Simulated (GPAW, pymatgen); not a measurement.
# Lattice constants of TiC: measured and computed

Khamrabaevite (TiC), cubic, space group Fm3̄m (No. 225); a = 4.328 Å, as measured (Acta Chemica Scandinavica A 32, 89 (1978)). The cell and the atoms were relaxed at zero pressure with three functionals in GPAW.

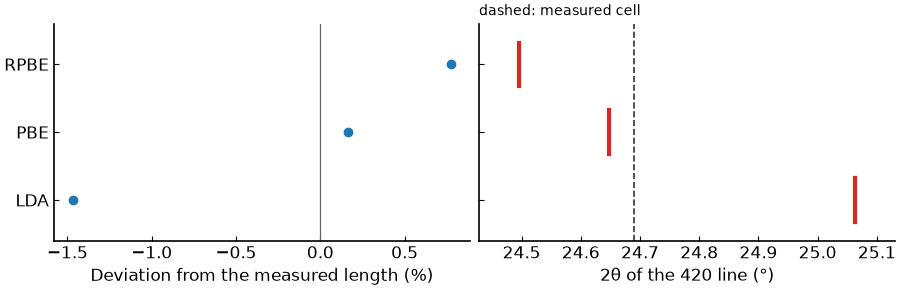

PBE comes closest to the measured volume (+0.5 %); LDA gives the smallest cell (−4.3 %) and RPBE the largest (+2.3 %). In a powder pattern that matters: with X-rays of 0.4138 Å the (420) line stands at 24.69° for the measured cell and between 24.50° and 25.06° for the computed ones, a smaller cell giving the larger angle. The computed cells leave out thermal expansion and zero-point motion, which usually make a real cell slightly larger; the temperature of the measurement isn't recorded.

| functional | a (Å) | volume (%) |
| --- | --- | --- |
| measured | 4.328 |  |
| LDA | 4.264 | −4.3 |
| PBE | 4.335 | +0.5 |
| RPBE | 4.362 | +2.3 |

Wall times of the underlying runs (TiC), on shared hosts:

| program | run | level | atoms | k-mesh | cutoff | hardware | wall time |
| --- | --- | --- | --- | --- | --- | --- | --- |
| pymatgen | X-ray powder pattern | – | – | – | – | 3 threads of Intel Xeon at 2.80GHz (Skylake/Cascade Lake) | 3.8 s |
| GPAW | relaxation | LDA | 2 | 13×13×13 | 700 eV | 4 MPI ranks of Arm Neoverse V2 | 16 s |
| GPAW | relaxation | PBE | 2 | 13×13×13 | 700 eV | 4 MPI ranks of Arm Neoverse V2 | 13 s |
| GPAW | relaxation | RPBE | 2 | 13×13×13 | 700 eV | 4 MPI ranks of Arm Neoverse V2 | 13 s |
